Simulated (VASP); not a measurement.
# Where the states of MgB₂ lie

MgB₂ in the hexagonal space group P6/mmm, with a = 3.041 Å and c = 3.427 Å. Computed with LDA in VASP (15 × 15 × 11 k-points). The curves are smoothed (Gaussian, σ = 0.1 eV). Projections count the spheres around the atoms, so they don't add up to the total; percentages are shares of the projected part. Zero is the Fermi level. Bands go on below the plot.

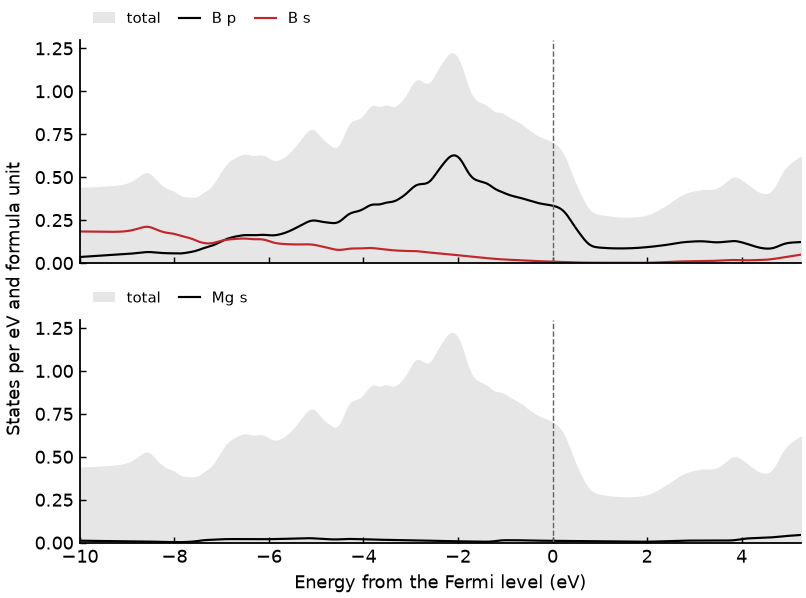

At the Fermi level lie 0.71 states per eV and formula unit, almost purely B p (95 %). The highest peak of filled states in the plot, at about −2.1 eV, is almost purely B p (91 %).

The cell's volume is 5 % below the measured one.

Cost of the run (VASP, SCF and DOS, LDA, MgB2, 3 atoms, k-mesh 15×15×11, cutoff 420 eV): 24 s of wall time on 2 MPI ranks of AMD EPYC 7R43 (Zen 3), shared host.
